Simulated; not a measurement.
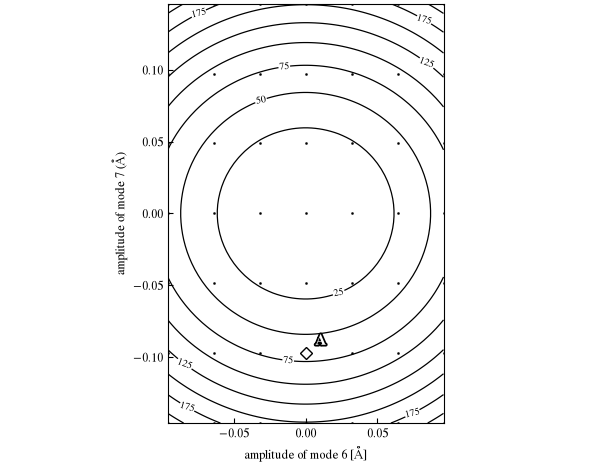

AlCu₃ (Pm-3m, No. 221; 4 atoms in the cell). The energy is mapped over two normal modes frozen in (zone-centre modes of the 4-atom cell of this scan). Coordinates scanned: (1) amplitude of mode 6 (168 cm⁻¹), largest displacement; (2) amplitude of mode 7 (203 cm⁻¹), largest displacement. Nothing is relaxed (the cell and all other modes fixed). Grid: 7 × 7 points; 16 points were computed and 33 follow by symmetry. Points are written as (first, second). Energies: meV per cell, counted from the lowest grid point. Theory: DFT LDA, scalar-relativistic, plane waves, PAW. Settings: cutoff 520 eV, k-mesh 12×12×12, gaussian smearing 0.15 eV, no spin polarisation.

In the figure: contour lines labelled in meV, dots at the grid points, the point A. Between grid points the surface is interpolated.

Question: Which way does the force act at A, and how strong is it?

Answer: A, at (0.000 Å, −0.097 Å), is not a stationary point. The computed force is nearly zero along the first coordinate and 1400 meV for each Å towards larger values of the second coordinate.

PAW datasets: the set soft_1.

The run behind this (4 atoms in its input) took 14 min of wall time on 2 threads of Arm Neoverse V1. Command: `dft run input.yaml --threads 2 --pin off --max-ram 4096MiB --backend cpu --events-out ev --progress --plain --runs-dir out`. The host was shared, and the program was a development build.
